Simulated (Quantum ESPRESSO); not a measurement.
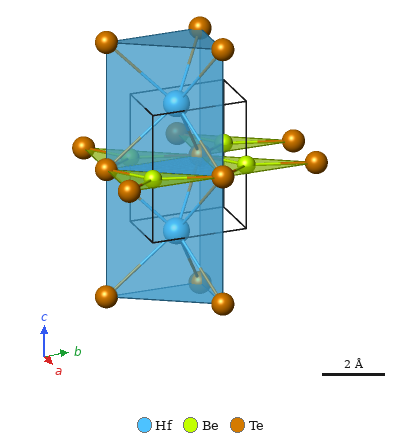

*The structure (polyhedral view of the cell of the calculation, seen slightly off an axis; polyhedra are completed across the faces of the cell). An atom can appear more than once, as a periodic image.*

**Fields calculation of HfBeTe (part 1 of 2)**

- system: HfBeTe (P-6m2, 3 atoms in the cell)
- method: Kohn-Sham DFT of a periodic cell, BLYP, GBRV 1.5 PBE, no spin polarisation (Quantum ESPRESSO 7.5)

The structure was made by swapping elements on the sites of another compound; it need not be a known phase.

The input:
```
&CONTROL
  calculation = 'scf'
  prefix = 'pwscf'
  outdir = './tmp'
  pseudo_dir = './pseudo'
  tprnfor = .true.
  tstress = .true.
  disk_io = 'low'
/
&SYSTEM
  ibrav = 0
  nat = 3
  ntyp = 3
  ecutwfc = 45
  ecutrho = 360
  nbnd = 18
  input_dft = 'blyp'
  occupations = 'smearing'
  smearing = 'mp'
  degauss = 0.00367493
/
&ELECTRONS
  conv_thr = 6d-10
  electron_maxstep = 120
  mixing_beta = 0.5
/
ATOMIC_SPECIES
Hf   178.4900 hf_pbe_v1.uspp.F.UPF
Be     9.0122 be_pbe_v1.4.uspp.F.UPF
Te   127.6000 te_pbe_v1.uspp.F.UPF
CELL_PARAMETERS bohr
   7.5420742197    0.0000000000    0.0000000000
  -3.7710371098    6.5316278721    0.0000000000
   0.0000000000    0.0000000000    7.9101416572
ATOMIC_POSITIONS bohr
Hf     3.7710371476    2.1772092689    0.0000000000
Be     0.0000000000    0.0000000000    3.9550708286
Te    -0.0000000377    4.3544186032    3.9550708286
K_POINTS automatic
8 8 7 0 0 0
```

File pp_density.in:
```
&INPUTPP
  prefix = 'pwscf'
  outdir = './tmp'
  filplot = 'density.dat'
  plot_num = 0
/
&PLOT
  nfile = 1
  filepp(1) = 'density.dat'
  iflag = 3
  output_format = 6
  fileout = 'density.cube'
/
```

File pp_potential.in:
```
&INPUTPP
  prefix = 'pwscf'
  outdir = './tmp'
  filplot = 'potential.dat'
  plot_num = 11
/
&PLOT
  nfile = 1
  filepp(1) = 'potential.dat'
  iflag = 3
  output_format = 6
  fileout = 'potential.cube'
/
```

File pp_potential_ks.in:
```
&INPUTPP
  prefix = 'pwscf'
  outdir = './tmp'
  filplot = 'potential_ks.dat'
  plot_num = 1
/
&PLOT
  nfile = 1
  filepp(1) = 'potential_ks.dat'
  iflag = 3
  output_format = 6
  fileout = 'potential_ks.cube'
/
```

Run on 1 thread of Intel Xeon (Granite Rapids), 16 GiB of memory available, shared host.

Launched with:
```bash
OMP_NUM_THREADS=1 pw.x -in pw.in > pw.out
OMP_NUM_THREADS=1 pp.x -in pp_density.in > pp_density.out
OMP_NUM_THREADS=1 pp.x -in pp_potential.in > pp_potential.out
OMP_NUM_THREADS=1 pp.x -in pp_potential_ks.in > pp_potential_ks.out
```

The program's output:
```
This program is part of the open-source Quantum ESPRESSO suite
     for quantum simulation of materials; please cite
         "P. Giannozzi et al., J. Phys.:Condens. Matter 21 395502 (2009);
         "P. Giannozzi et al., J. Phys.:Condens. Matter 29 465901 (2017);
         "P. Giannozzi et al., J. Chem. Phys. 152 154105 (2020);
          URL
     in publications or presentations arising from this work. More details at

     IMPORTANT: XC functional enforced from input :
     Exchange-correlation= BLYP
                           (   1   3   1   3   0   0   0)
     Any further DFT definition will be discarded
     Please, verify this is what you really want

     Message from routine setup:
     using ibrav=0 with symmetry is DISCOURAGED, use correct ibrav instead

     G-vector sticks info
     --------------------
     sticks:   dense  smooth     PW     G-vecs:    dense   smooth      PW
     Sum        1417     703    211                44843    15879    2569

     Using Slab Decomposition

     bravais-lattice index     =            0
     lattice parameter (alat)  =       7.5421  a.u.
     unit-cell volume          =     389.6696 (a.u.)^3
     number of atoms/cell      =            3
     number of atomic types    =            3
     number of electrons       =        22.00
     number of Kohn-Sham states=           18
     kinetic-energy cutoff     =      45.0000  Ry
     charge density cutoff     =     360.0000  Ry
     scf convergence threshold =      6.0E-10
     mixing beta               =       0.5000
     number of iterations used =            8  plain     mixing
     Exchange-correlation= BLYP
                           (   1   3   1   3   0   0   0)

     celldm(1)=   7.542074  celldm(2)=   0.000000  celldm(3)=   0.000000
     celldm(4)=   0.000000  celldm(5)=   0.000000  celldm(6)=   0.000000

     crystal axes: (cart. coord. in units of alat)
               a(1) = (   1.000000   0.000000   0.000000 )
               a(2) = (  -0.500000   0.866025   0.000000 )
               a(3) = (   0.000000   0.000000   1.048802 )

     reciprocal axes: (cart. coord. in units 2 pi/alat)
               b(1) = (  1.000000  0.577350 -0.000000 )
               b(2) = (  0.000000  1.154701  0.000000 )
               b(3) = (  0.000000 -0.000000  0.953469 )

     PseudoPot. # 1 for Hf read from file:
     hf_pbe_v1.uspp.F.UPF
     Pseudo is Ultrasoft + core correction, Zval = 12.0
     Generated by new atomic code, or converted to UPF format
     Using radial grid of  921 points,  8 beta functions with:
                l(1) =   0
                l(2) =   0
                l(3) =   0
                l(4) =   1
                l(5) =   1
                l(6) =   2
                l(7) =   2
                l(8) =   3
     Q(r) pseudized with  6 coefficients,  rinner =    1.200   1.200   1.200
                                                       1.200   1.200   1.200
                                                       1.200

     PseudoPot. # 2 for Be read from file:
     be_pbe_v1.4.uspp.F.UPF
     Pseudo is Ultrasoft, Zval =  4.0
     Generated by new atomic code, or converted to UPF format
     Using radial grid of  769 points,  6 beta functions with:
                l(1) =   0
                l(2) =   0
                l(3) =   0
                l(4) =   1
                l(5) =   1
                l(6) =   2
     Q(r) pseudized with 10 coefficients,  rinner =    1.000   1.000   1.000
                                                       1.000   1.000

     PseudoPot. # 3 for Te read from file:
     te_pbe_v1.uspp.F.UPF
     Pseudo is Ultrasoft + core correction, Zval =  6.0
     Generated by new atomic code, or converted to UPF format
     Using radial grid of  891 points,  5 beta functions with:
                l(1) =   0
                l(2) =   0
                l(3) =   1
                l(4) =   1
                l(5) =   2
     Q(r) pseudized with  6 coefficients,  rinner =    1.800   1.800   1.800
                                                       1.800   1.800

     atomic species   valence    mass     pseudopotential
     Hf               12.00   178.49000     Hf( 1.00)
     Be                4.00     9.01220     Be( 1.00)
     Te                6.00   127.60000     Te( 1.00)

     12 Sym. Ops. (no inversion) found

   Cartesian axes

     site n.     atom                  positions (alat units)
         1        Hf     tau(   1) = (   0.5000000   0.2886751   0.0000000  )
         2        Be     tau(   2) = (   0.0000000   0.0000000   0.5244009  )
         3        Te     tau(   3) = (  -0.0000000   0.5773503   0.5244009  )

     number of k points=    40  Methfessel-Paxton smearing, width (Ry)=  0.0037
                       cart. coord. in units 2pi/alat
        k(    1) = (   0.0000000   0.0000000   0.0000000), wk =   0.0044643
        k(    2) = (   0.0000000   0.0000000   0.1362098), wk =   0.0089286
        k(    3) = (   0.0000000   0.0000000   0.2724197), wk =   0.0089286
        k(    4) = (   0.0000000   0.0000000   0.4086295), wk =   0.0089286
        k(    5) = (   0.0000000   0.1443376   0.0000000), wk =   0.0267857
        k(    6) = (   0.0000000   0.1443376   0.1362098), wk =   0.0535714
        k(    7) = (   0.0000000   0.1443376   0.2724197), wk =   0.0535714
        k(    8) = (   0.0000000   0.1443376   0.4086295), wk =   0.0535714
        k(    9) = (   0.0000000   0.2886751   0.0000000), wk =   0.0267857
        k(   10) = (   0.0000000   0.2886751   0.1362098), wk =   0.0535714
        k(   11) = (   0.0000000   0.2886751   0.2724197), wk =   0.0535714
        k(   12) = (   0.0000000   0.2886751   0.4086295), wk =   0.0535714
        k(   13) = (   0.0000000   0.4330127   0.0000000), wk =   0.0267857
        k(   14) = (   0.0000000   0.4330127   0.1362098), wk =   0.0535714
        k(   15) = (   0.0000000   0.4330127   0.2724197), wk =   0.0535714
        k(   16) = (   0.0000000   0.4330127   0.4086295), wk =   0.0535714
        k(   17) = (   0.0000000  -0.5773503   0.0000000), wk =   0.0133929
        k(   18) = (   0.0000000  -0.5773503   0.1362098), wk =   0.0267857
        k(   19) = (   0.0000000  -0.5773503   0.2724197), wk =   0.0267857
        k(   20) = (   0.0000000  -0.5773503   0.4086295), wk =   0.0267857
        k(   21) = (   0.1250000   0.2165064   0.0000000), wk =   0.0267857
        k(   22) = (   0.1250000   0.2165064   0.1362098), wk =   0.0535714
        k(   23) = (   0.1250000   0.2165064   0.2724197), wk =   0.0535714
        k(   24) = (   0.1250000   0.2165064   0.4086295), wk =   0.0535714
        k(   25) = (   0.1250000   0.3608439   0.0000000), wk =   0.0535714
        k(   26) = (   0.1250000   0.3608439   0.1362098), wk =   0.1071429
        k(   27) = (   0.1250000   0.3608439   0.2724197), wk =   0.1071429
        k(   28) = (   0.1250000   0.3608439   0.4086295), wk =   0.1071429
        k(   29) = (   0.1250000   0.5051815   0.0000000), wk =   0.0535714
        k(   30) = (   0.1250000   0.5051815   0.1362098), wk =   0.1071429
        k(   31) = (   0.1250000   0.5051815   0.2724197), wk =   0.1071429
        k(   32) = (   0.1250000   0.5051815   0.4086295), wk =   0.1071429
        k(   33) = (   0.2500000   0.4330127   0.0000000), wk =   0.0267857
        k(   34) = (   0.2500000   0.4330127   0.1362098), wk =   0.0535714
        k(   35) = (   0.2500000   0.4330127   0.2724197), wk =   0.0535714
        k(   36) = (   0.2500000   0.4330127   0.4086295), wk =   0.0535714
        k(   37) = (   0.2500000   0.5773503   0.0000000), wk =   0.0267857
        k(   38) = (   0.2500000   0.5773503   0.1362098), wk =   0.0535714
        k(   39) = (   0.2500000   0.5773503   0.2724197), wk =   0.0535714
        k(   40) = (   0.2500000   0.5773503   0.4086295), wk =   0.0535714

     Dense  grid:    44843 G-vectors     FFT dimensions: (  45,  45,  48)

     Smooth grid:    15879 G-vectors     FFT dimensions: (  36,  36,  36)

     Check: negative core charge=   -0.000001

     Initial potential from superposition of free atoms

     starting charge      19.9996, renormalised to      22.0000

     negative rho (up, down):  1.174E-01 0.000E+00
     Starting wfcs are   22 randomized atomic wfcs

     Self-consistent Calculation

     iteration #  1     ecut=    45.00 Ry     beta= 0.50
     Davidson diagonalization with overlap
     ethr =  1.00E-02,  avg # of iterations =  2.3

     negative rho (up, down):  1.100E-01 0.000E+00

     total energy              =    -212.73046230 Ry
     estimated scf accuracy    <       1.34239044 Ry

     iteration #  2     ecut=    45.00 Ry     beta= 0.50
     Davidson diagonalization with overlap
     ethr =  6.10E-03,  avg # of iterations =  2.1

     negative rho (up, down):  1.088E-01 0.000E+00

     total energy              =    -212.93642576 Ry
     estimated scf accuracy    <       0.28791319 Ry

     iteration #  3     ecut=    45.00 Ry     beta= 0.50
     Davidson diagonalization with overlap
     ethr =  1.31E-03,  avg # of iterations =  2.0

     negative rho (up, down):  1.087E-01 0.000E+00

     total energy              =    -212.98753457 Ry
     estimated scf accuracy    <       0.03365900 Ry

     iteration #  4     ecut=    45.00 Ry     beta= 0.50
     Davidson diagonalization with overlap
     ethr =  1.53E-04,  avg # of iterations =  2.4

     negative rho (up, down):  1.091E-01 0.000E+00

     total energy              =    -212.99361732 Ry
     estimated scf accuracy    <       0.00125785 Ry

     iteration #  5     ecut=    45.00 Ry     beta= 0.50
     Davidson diagonalization with overlap
     ethr =  5.72E-06,  avg # of iterations =  6.5

     negative rho (up, down):  1.093E-01 0.000E+00

     total energy              =    -212.99393939 Ry
     estimated scf accuracy    <       0.00012390 Ry

     iteration #  6     ecut=    45.00 Ry     beta= 0.50
     Davidson diagonalization with overlap
     ethr =  5.63E-07,  avg # of iterations =  2.2

     negative rho (up, down):  1.092E-01 0.000E+00

     total energy              =    -212.99396551 Ry
     estimated scf accuracy    <       0.00001698 Ry

     iteration #  7     ecut=    45.00 Ry     beta= 0.50
     Davidson diagonalization with overlap
     ethr =  7.72E-08,  avg # of iterations =  2.0

     negative rho (up, down):  1.092E-01 0.000E+00

     total energy              =    -212.99397027 Ry
     estimated scf accuracy    <       0.00000113 Ry

     iteration #  8     ecut=    45.00 Ry     beta= 0.50
     Davidson diagonalization with overlap
     ethr =  5.15E-09,  avg # of iterations =  4.0

     negative rho (up, down):  1.092E-01 0.000E+00

     total energy              =    -212.99397056 Ry
     estimated scf accuracy    <       0.00000028 Ry

     iteration #  9     ecut=    45.00 Ry     beta= 0.50
     Davidson diagonalization with overlap
     ethr =  1.26E-09,  avg # of iterations =  2.1

     negative rho (up, down):  1.092E-01 0.000E+00

     total energy              =    -212.99397063 Ry
     estimated scf accuracy    <          7.0E-09 Ry

     iteration # 10     ecut=    45.00 Ry     beta= 0.50
     Davidson diagonalization with overlap
     ethr =  3.16E-11,  avg # of iterations =  3.5

     negative rho (up, down):  1.092E-01 0.000E+00

     total energy              =    -212.99397063 Ry
     estimated scf accuracy    <          8.8E-10 Ry

     iteration # 11     ecut=    45.00 Ry     beta= 0.50
     Davidson diagonalization with overlap
     ethr =  4.00E-12,  avg # of iterations =  2.4

     negative rho (up, down):  1.092E-01 0.000E+00

     End of self-consistent calculation

          k = 0.0000 0.0000 0.0000 (  1961 PWs)   bands (ev):

   -89.0976 -50.6148 -19.3003 -19.2777 -19.2777  -2.0692   8.1584   8.3128
     8.3128  10.0323  12.0513  13.5233  13.5233  13.6641  13.6641  14.6210
    14.6210  15.7015

          k = 0.0000 0.0000 0.1362 (  1961 PWs)   bands (ev):

   -89.0976 -50.6147 -19.3058 -19.2772 -19.2772  -1.9625   7.0653   8.4044
     8.4044  11.0701  12.3964  12.4831  12.4831  14.0602  14.0602  15.1880
    15.1880  16.1148

          k = 0.0000 0.0000 0.2724 (  1967 PWs)   bands (ev):

   -89.0976 -50.6146 -19.3183 -19.2762 -19.2762  -1.6995   5.6859   8.6325
     8.6325  11.7807  11.7807  12.2657  13.1881  13.1881  13.2578  16.3885
    16.9128  16.9128

          k = 0.0000 0.0000 0.4086 (  1961 PWs)   bands (ev):

   -89.0976 -50.6145 -19.3282 -19.2754 -19.2754  -1.4578   4.8472   8.8427
     8.8427  11.5458  11.5458  12.4260  12.4260  13.2202  13.9259  15.4534
    18.7016  19.2549

          k = 0.0000 0.1443 0.0000 (  1984 PWs)   bands (ev):

   -89.0976 -50.6146 -19.2990 -19.2863 -19.2798  -1.9340   7.4416   8.1485
     8.1659  10.2368  12.1649  13.4218  13.5313  13.5557  13.6534  15.0718
    15.4360  16.4855

          k = 0.0000 0.1443 0.1362 (  1985 PWs)   bands (ev):

   -89.0976 -50.6145 -19.3045 -19.2857 -19.2793  -1.8348   7.0872   7.6302
     8.2123  10.9679  12.4129  12.5581  13.1024  14.0475  14.2321  15.0119
    15.5553  16.7487

          k = 0.0000 0.1443 0.2724 (  1973 PWs)   bands (ev):
```

Cost: the Quantum ESPRESSO run behind this (3 atoms in its input) took 34 s on one thread of Intel Xeon 6975P-C (Granite Rapids). The machine was shared with other jobs, which can slow a run.
